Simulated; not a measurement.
C2H6OSi: molecular dynamics

System: C2H6OSi, SMILES CC(=O)[SiH3].
Method: RKS revPBE/6-31G*.

The geometry comes from this level: PBE0-D4/def2-TZVP. Figures and captions count atoms from 1; the log counts them from 0 in places.

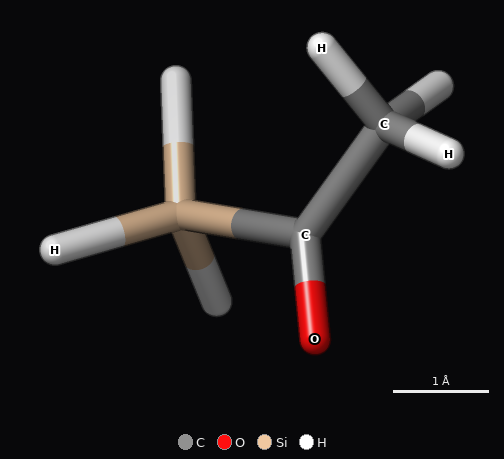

Figure 1. The structure as given in the input (stick view, seen at a tilt).

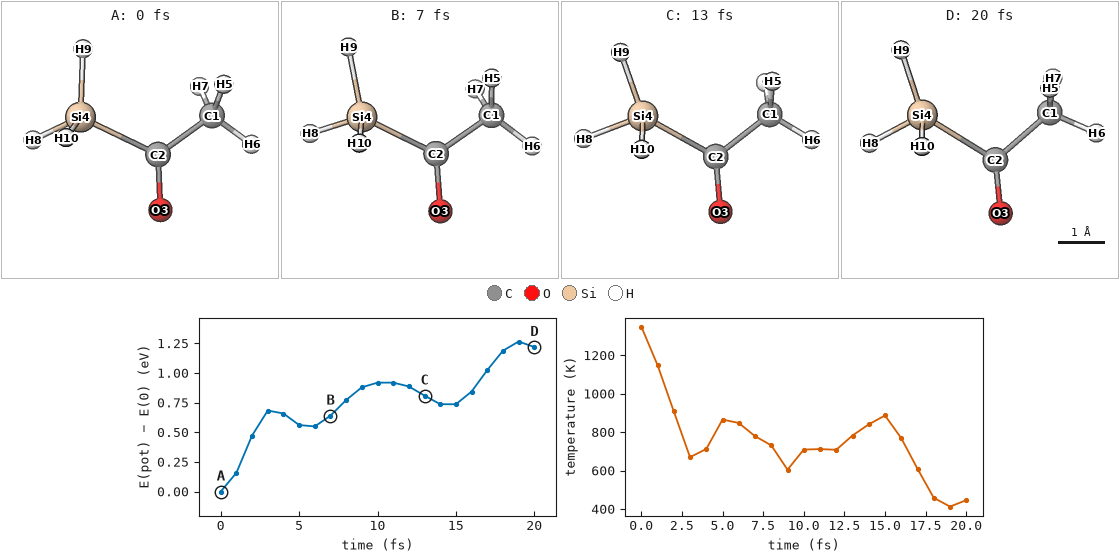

Figure 2. Frames of the molecular dynamics (ball-and-stick, seen at a tilt) above the curves, on which the letters mark them. The trajectory kept here has 21 frames over 20 fs. The temperature starts at 1350 K, ranges from 413 to 1350 K and averages 667 K over the second half. The potential energy ends 1.219 eV above its first value. After an unweighted best fit of the last frame on the first, the root-mean-square displacement is 0.31 Å.

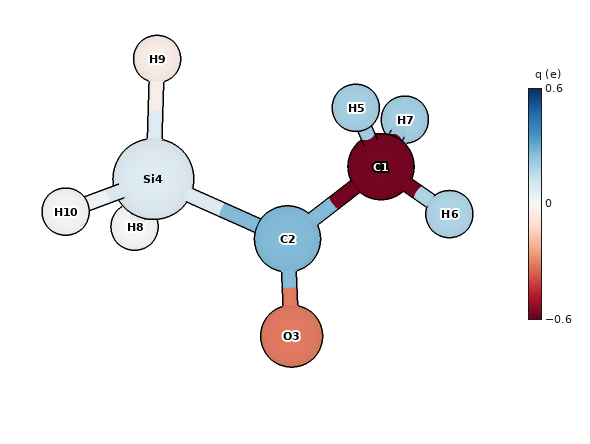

Figure 3. Mulliken charges, as the colour of each atom (ball-and-stick view, seen at a tilt; atoms are numbered from 1 in the order of the input). By element: C −0.58 to +0.26, O −0.31, Si +0.07 and H −0.04 to +0.20 e.

These pictures come from the run below.

The input
```yaml
crystal:
  periodic: [false, false, false]
  atoms:
    - {symbol: C, position_ang: [-0.764397, 1.059401, -0.719975]}
    - {symbol: C, position_ang: [-0.100941, -0.284812, -0.645741]}
    - {symbol: O, position_ang: [-0.088999, -1.051417, -1.580226]}
    - {symbol: Si, position_ang: [0.782304, -0.867825, 0.977639]}
    - {symbol: H, position_ang: [-0.031055, 1.843935, -0.506591]}
    - {symbol: H, position_ang: [-1.208541, 1.216343, -1.703486]}
    - {symbol: H, position_ang: [-1.531398, 1.134675, 0.057760]}
    - {symbol: H, position_ang: [0.111501, -2.112088, 1.428492]}
    - {symbol: H, position_ang: [0.714632, 0.156273, 2.055321]}
    - {symbol: H, position_ang: [2.199993, -1.145684, 0.639907]}
basis:
  gaussian: {orbitals: "6-31G*"}
hamiltonian: {xc: {name: revPBE}}
md: {timestep: 1 fs, n_steps: 20, ensemble: nvt_langevin, temperature: 1500, initial_velocities: maxwell_boltzmann, friction: 0.01, seed: 784}
```

Run as:
```bash
dft run in.yaml --threads 2 --pin off --events-out ev --progress --plain --max-ram 4352MiB
```

Log
```
Functional definition: revPBE
  name "revPBE"
  cite "Zhang & Yang, Phys. Rev. Lett. 80, 890 (1998) doi:10.1103/PhysRevLett.80.890"
  cite "Perdew, Burke & Ernzerhof, Phys. Rev. Lett. 77, 3865 (1996) doi:10.1103/PhysRevLett.77.3865"
  parameter kappa = 1.245
  parameter beta = 0.06672455060314922
  exchange = pbe_x(kappa = kappa, mu = beta*pi^2/3)
  correlation = pbe_c(beta = beta)
939 factors; their error is unknown
mean field evaluation 1: about -12086.6627 eV, gradient 5.2e1 eV
mean field evaluation 2: about -12063.0210 eV, gradient 1.1e2 eV
mean field evaluation 4: about -12092.3419 eV, gradient 7.9e0 eV
mean field evaluation 8: about -12092.4947 eV, gradient 2.2e-1 eV
mean field evaluation 16: about -12092.4180 eV, gradient 9.0e-5 eV
mean field -12092.41803367 eV, -444.3881662019 hartree, gradient 2.0e-5 eV, S^2 0.000000; 0 other end points of the search recorded, 0 dependent functions left out
the calculation of the forces begins
reference -12092.41807187 eV, -444.3881676060 hartree; 20, 20 occupied and 56, 56 virtual orbitals, 939 factors
md step     0: t =     0.00 fs  T =  1350.0 K  F+E_penalty+E_count = -12092.41803367 eV  E_kin = 1.745010 eV  (27 SCF iters)
these checks for a lower state are left out or cut short: starts, cluster_reference, orbital_swaps, neighbouring_geometries, increment
939 factors; their error is unknown
mean field -12092.25973916 eV, -444.3823489861 hartree, gradient 8.5e-6 eV, S^2 0.000000; 0 other end points of the search recorded, 0 dependent functions left out
[... from here on the field's lines of each further geometry are left out, up to the last ...]
md step     1: t =     1.00 fs  T =  1149.1 K  F+E_penalty+E_count = -12092.25973916 eV  E_kin = 1.485378 eV  (29 SCF iters)
md step     2: t =     2.00 fs  T =   908.3 K  F+E_penalty+E_count = -12091.94528627 eV  E_kin = 1.174089 eV  (30 SCF iters)
md step     3: t =     3.00 fs  T =   669.9 K  F+E_penalty+E_count = -12091.73461432 eV  E_kin = 0.865866 eV  (30 SCF iters)
md step     4: t =     4.00 fs  T =   712.4 K  F+E_penalty+E_count = -12091.75974332 eV  E_kin = 0.920838 eV  (31 SCF iters)
md step     5: t =     5.00 fs  T =   865.5 K  F+E_penalty+E_count = -12091.85698071 eV  E_kin = 1.118774 eV  (32 SCF iters)
md step     6: t =     6.00 fs  T =   847.9 K  F+E_penalty+E_count = -12091.86878671 eV  E_kin = 1.095938 eV  (31 SCF iters)
md step     7: t =     7.00 fs  T =   779.1 K  F+E_penalty+E_count = -12091.77798748 eV  E_kin = 1.007077 eV  (31 SCF iters)
md step     8: t =     8.00 fs  T =   731.3 K  F+E_penalty+E_count = -12091.64611695 eV  E_kin = 0.945254 eV  (32 SCF iters)
md step     9: t =     9.00 fs  T =   604.7 K  F+E_penalty+E_count = -12091.53859480 eV  E_kin = 0.781624 eV  (32 SCF iters)
md step    10: t =    10.00 fs  T =   709.3 K  F+E_penalty+E_count = -12091.49959614 eV  E_kin = 0.916854 eV  (32 SCF iters)
md step    11: t =    11.00 fs  T =   711.8 K  F+E_penalty+E_count = -12091.49930943 eV  E_kin = 0.920108 eV  (31 SCF iters)
md step    12: t =    12.00 fs  T =   708.3 K  F+E_penalty+E_count = -12091.53165330 eV  E_kin = 0.915611 eV  (30 SCF iters)
md step    13: t =    13.00 fs  T =   782.6 K  F+E_penalty+E_count = -12091.60890775 eV  E_kin = 1.011545 eV  (31 SCF iters)
md step    14: t =    14.00 fs  T =   840.6 K  F+E_penalty+E_count = -12091.68133744 eV  E_kin = 1.086616 eV  (31 SCF iters)
md step    15: t =    15.00 fs  T =   886.7 K  F+E_penalty+E_count = -12091.68174460 eV  E_kin = 1.146206 eV  (31 SCF iters)
md step    16: t =    16.00 fs  T =   768.8 K  F+E_penalty+E_count = -12091.57454502 eV  E_kin = 0.993688 eV  (32 SCF iters)
md step    17: t =    17.00 fs  T =   609.3 K  F+E_penalty+E_count = -12091.39395156 eV  E_kin = 0.787601 eV  (30 SCF iters)
md step    18: t =    18.00 fs  T =   458.2 K  F+E_penalty+E_count = -12091.23036712 eV  E_kin = 0.592261 eV  (31 SCF iters)
md step    19: t =    19.00 fs  T =   412.6 K  F+E_penalty+E_count = -12091.15262131 eV  E_kin = 0.533343 eV  (30 SCF iters)
the calculation of the forces begins
reference -12091.19949823 eV, -444.3433858506 hartree; 20, 20 occupied and 56, 56 virtual orbitals, 939 factors
939 factors; their error is unknown
mean field evaluation 192: about -12091.1995 eV, gradient 3.0e-3 eV
mean field -12091.19945976 eV, -444.3433844367 hartree, gradient 3.5e-5 eV, S^2 0.000000; 1 other end points of the search recorded, 0 dependent functions left out
the calculation of the forces begins
reference -12091.19949823 eV, -444.3433858506 hartree; 20, 20 occupied and 56, 56 virtual orbitals, 939 factors
md step    20: t =    20.00 fs  T =   445.8 K  F+E_penalty+E_count = -12091.19945976 eV  E_kin = 0.576261 eV  (29 SCF iters)
Total energy: -12091.19949823 eV, -444.3433858506 hartree
Atom 0 at    -0.673650     1.068544    -0.757155 Å, force     1.220222     0.137033    -2.101936 eV/Å
Atom 1 at    -0.192421    -0.434844    -0.756530 Å, force    -0.207634     3.425031     2.155021 eV/Å
Atom 2 at     0.133677    -1.067393    -1.718897 Å, force    -0.247898    -1.113348    -1.252709 eV/Å
Atom 3 at     0.730691    -0.797720     0.967502 Å, force    -0.699385     0.282813     0.994582 eV/Å
Atom 4 at     0.238713     1.613108    -0.439439 Å, force     0.093374    -0.155195     0.563123 eV/Å
Atom 5 at    -0.765620     1.521897    -1.764991 Å, force    -0.423451    -0.541928    -0.320041 eV/Å
Atom 6 at    -1.489899     1.464467    -0.180857 Å, force    -0.788410    -0.436975     0.920807 eV/Å
Atom 7 at     0.485684    -2.139849     1.312625 Å, force    -0.788863    -1.938005     0.683825 eV/Å
Atom 8 at     1.099960    -0.117576     2.300045 Å, force    -0.678036     0.340125    -0.561099 eV/Å
Atom 9 at     1.961131    -1.018574     0.367192 Å, force     2.520079     0.000449    -1.081574 eV/Å
Dipole moment:    -0.224552     0.468931     0.167109 e Å
```

Trajectory as extended XYZ (Å, eV, eV/Å), 10 of the 21 frames kept, from step=0 to step=20
```
10
Properties=species:S:1:pos:R:3:forces:R:3 step=0 time_fs=0.0 energy=-12092.41803 temperature=1350.0
C    -0.7644    1.0594   -0.7200   -0.0953   0.2441   0.0533
C    -0.1009   -0.2848   -0.6457    0.0763   0.7004   1.0860
O    -0.0890   -1.0514   -1.5802    0.0346  -1.3258  -1.5776
Si    0.7823   -0.8678    0.9776    0.0145   0.0733   0.1280
H    -0.0311    1.8439   -0.5066    0.2274   0.3256   0.0637
H    -1.2085    1.2163   -1.7035   -0.1694   0.0775  -0.3533
H    -1.5314    1.1347    0.0578   -0.2963   0.0781   0.2608
H     0.1115   -2.1121    1.4285   -0.0946  -0.2496   0.0978
H     0.7146    0.1563    2.0553    0.0332   0.1570   0.2808
H     2.2000   -1.1457    0.6399    0.2696  -0.0806  -0.0393
10
Properties=species:S:1:pos:R:3:forces:R:3 step=2 time_fs=2.0 energy=-12091.94529 temperature=908.3
C    -0.7429    1.0631   -0.7320   -0.0400   0.0382   1.0656
C    -0.1354   -0.2948   -0.6271    0.7037   0.2228  -0.1880
O    -0.0709   -1.0538   -1.5857   -0.1017  -0.7650  -0.5366
Si    0.7792   -0.8662    0.9726   -3.2375   2.1241   1.5625
H    -0.0003    1.8236   -0.3958   -0.3031  -0.0079  -0.3990
H    -1.1886    1.2047   -1.7083   -0.0651   0.4296  -0.5816
H    -1.5215    1.0463    0.0435   -0.4144   0.4285   0.1559
H     0.1071   -2.0139    1.4698   -0.6188  -1.4966   0.4533
H     0.7833    0.1285    2.1394   -0.0353  -0.1348  -0.3671
H     2.0434   -1.0530    0.6069    4.1121  -0.8389  -1.1648
10
Properties=species:S:1:pos:R:3:forces:R:3 step=4 time_fs=4.0 energy=-12091.75974 temperature=712.4
C    -0.7205    1.0659   -0.7447   -0.7988   0.1929   1.7075
C    -0.1641   -0.3052   -0.6108    1.2207  -0.3139  -1.6419
O    -0.0505   -1.0585   -1.5963   -0.3368  -0.0386   0.7335
Si    0.7718   -0.8599    0.9686   -2.3483   2.1714   1.9033
H     0.0393    1.8090   -0.3091   -0.9273  -0.4607  -0.9794
H    -1.1751    1.1984   -1.7477    0.4228   0.5293   0.2539
H    -1.5318    1.0072    0.0489    0.1744   0.6762  -0.5989
H     0.0965   -1.9742    1.5044   -0.6623  -1.8087   0.4983
H     0.8471    0.0880    2.2110   -0.1367  -0.2148  -0.7907
H     2.0449   -1.0001    0.5424    3.3923  -0.7329  -1.0856
10
Properties=species:S:1:pos:R:3:forces:R:3 step=7 time_fs=7.0 energy=-12091.77799 temperature=779.1
C    -0.6900    1.0656   -0.7502   -2.1506  -0.3915   0.8799
C    -0.2032   -0.3252   -0.6057    1.9771  -0.7833  -2.8649
O    -0.0124   -1.0634   -1.6197   -0.8282   0.7091   2.0006
Si    0.7547   -0.8398    0.9650    1.0690  -0.8589   1.3988
H     0.0397    1.7495   -0.2550   -0.1742   0.1860  -0.8859
H    -1.1236    1.2075   -1.7933    0.7668   0.5409   1.0588
H    -1.5264    1.0331    0.0276    0.1454   0.6304  -0.7615
H     0.0628   -2.0636    1.5673    0.4464   0.0653  -0.4673
H     0.9252   -0.0049    2.2695   -0.2404   0.0648  -0.8579
H     2.2084   -1.0032    0.3893   -1.0113  -0.1628   0.4993
10
Properties=species:S:1:pos:R:3:forces:R:3 step=9 time_fs=9.0 energy=-12091.53859 temperature=604.7
C    -0.6759    1.0575   -0.7498   -2.5428  -0.7227   0.2372
C    -0.2217   -0.3440   -0.6165    2.2065  -0.5646  -2.5897
O     0.0096   -1.0624   -1.6335   -1.0191   0.6715   1.9894
Si    0.7444   -0.8286    0.9627    1.6878  -2.4317   0.9250
H     0.0275    1.7174   -0.2645    0.8234   0.7830  -0.3620
H    -1.0469    1.2246   -1.7938    0.4666   0.5454   0.6417
H    -1.5184    1.1020   -0.0079   -0.2069   0.3466  -0.5027
H     0.0711   -2.1388    1.5857    0.7341   0.8244  -0.8087
H     0.9691   -0.0852    2.2683   -0.2533   0.4995  -0.4271
H     2.2779   -1.0245    0.3152   -1.8963   0.0486   0.8968
10
Properties=species:S:1:pos:R:3:forces:R:3 step=11 time_fs=11.0 energy=-12091.49931 temperature=711.8
C    -0.6745    1.0486   -0.7494   -1.0103  -0.3957   0.4482
C    -0.2298   -0.3630   -0.6394    2.0344  -0.0417  -1.7144
O     0.0317   -1.0630   -1.6467   -1.0374   0.4360   1.5190
Si    0.7373   -0.8187    0.9609    1.8438  -3.2144   0.5482
H     0.0582    1.7106   -0.3001    0.8673   0.4298  -0.2332
H    -0.9561    1.2636   -1.7646   -0.1626   0.6106  -0.7780
H    -1.4953    1.1946   -0.0551   -0.9977   0.1323   0.2260
H     0.1303   -2.1920    1.5795    0.6652   1.1064  -0.8808
H     1.0199   -0.1449    2.2669   -0.2823   0.7822  -0.0945
H     2.2658   -1.0369    0.2754   -1.9203   0.1544   0.9596
10
Properties=species:S:1:pos:R:3:forces:R:3 step=13 time_fs=13.0 energy=-12091.60891 temperature=782.6
C    -0.6750    1.0434   -0.7488    0.2400   0.4998   0.5679
C    -0.2264   -0.3847   -0.6711    1.4768   1.0816  -0.2910
O     0.0547   -1.0645   -1.6592   -0.8337  -0.1622   0.4604
Si    0.7322   -0.8108    0.9585    1.7613  -3.3737   0.4512
H     0.1209    1.7245   -0.3430    0.0628  -0.5050  -0.3288
H    -0.8938    1.3244   -1.7526   -0.4030   0.4606  -1.2617
H    -1.4935    1.2860   -0.0841   -0.8961  -0.1192   0.3801
H     0.2126   -2.2199    1.5332    0.4332   1.0596  -0.7454
H     1.0535   -0.1821    2.2750   -0.3512   0.8563  -0.0175
H     2.2035   -1.0409    0.2789   -1.4900   0.2022   0.7848
10
Properties=species:S:1:pos:R:3:forces:R:3 step=16 time_fs=16.0 energy=-12091.57454 temperature=768.8
C    -0.6711    1.0475   -0.7464   -0.3108   1.8160  -1.1232
C    -0.2092   -0.4130   -0.7205    0.2599   3.0935   2.1760
O     0.0907   -1.0598   -1.6805   -0.2188  -1.4320  -1.6045
Si    0.7313   -0.8020    0.9566    0.0329  -2.3568   1.0611
H     0.2084    1.6934   -0.4111   -0.5056  -0.7939   0.0604
H    -0.8319    1.4394   -1.7929   -0.2343  -0.5060   0.4488
H    -1.5374    1.4054   -0.1093    0.5967  -0.8372  -0.2944
H     0.3401   -2.1942    1.4448   -0.1189   0.2149  -0.2568
H     1.1032   -0.2038    2.2831   -0.5010   0.8400  -0.0586
H     2.0275   -1.0356    0.3493    1.0000  -0.0384  -0.4087
10
Properties=species:S:1:pos:R:3:forces:R:3 step=18 time_fs=18.0 energy=-12091.23037 temperature=458.2
C    -0.6709    1.0574   -0.7488    0.4079   1.4241  -2.2633
C    -0.2002   -0.4270   -0.7446   -0.2153   3.7353   2.8393
O     0.1125   -1.0613   -1.6985   -0.0268  -1.6834  -2.0645
Si    0.7317   -0.7985    0.9612   -1.5122  -0.7657   1.5312
H     0.2377    1.6539   -0.4396   -0.3488  -0.5529   0.3348
H    -0.7967    1.5007   -1.7998   -0.2833  -0.8428   0.7311
H    -1.5135    1.4465   -0.1448    0.0746  -0.7393   0.2378
H     0.4224   -2.1550    1.3784   -0.5593  -0.9657   0.2905
H     1.1201   -0.1684    2.2852   -0.6071   0.6552  -0.2397
H     1.9444   -1.0277    0.3816    3.0703  -0.2648  -1.3973
10
Properties=species:S:1:pos:R:3:forces:R:3 step=20 time_fs=20.0 energy=-12091.19946 temperature=445.8
C    -0.6736    1.0685   -0.7572    1.2202   0.1370  -2.1019
C    -0.1924   -0.4348   -0.7565   -0.2076   3.4250   2.1550
O     0.1337   -1.0674   -1.7189   -0.2479  -1.1133  -1.2527
Si    0.7307   -0.7977    0.9675   -0.6994   0.2828   0.9946
H     0.2387    1.6131   -0.4394    0.0934  -0.1552   0.5631
H    -0.7656    1.5219   -1.7650   -0.4235  -0.5419  -0.3200
H    -1.4899    1.4645   -0.1809   -0.7884  -0.4370   0.9208
H     0.4857   -2.1398    1.3126   -0.7889  -1.9380   0.6838
H     1.1000   -0.1176    2.3000   -0.6780   0.3401  -0.5611
H     1.9611   -1.0186    0.3672    2.5201   0.0004  -1.0816
```

Key numbers

- outcome: finished
- mean temperature over the second half: 667 K
- trajectory: 20 steps, 20 fs
- ensemble: nvt_langevin
- temperature in the input: 1500 K
- time step: 1 fs
- potential energy (last step): −12091.1995 eV
- SCF solution under orbital rotations (last step): stable
- largest force (length of the vector) (last step): 4.052 eV/Å
- dipole moment (last step): 2.62 D
- hardware: 2 threads of Intel Xeon, 15 GiB of memory available, shared host
- wall time: 14 s (CPU time 26 s)
- peak memory: 0.13 GiB

Notes

So short a trajectory is not equilibrated. The logged temperature at the start can lie below the typed one, since it is counted over all degrees of freedom. The temperature stays far from the 1500 K of the thermostat over the second half: the run isn't equilibrated.
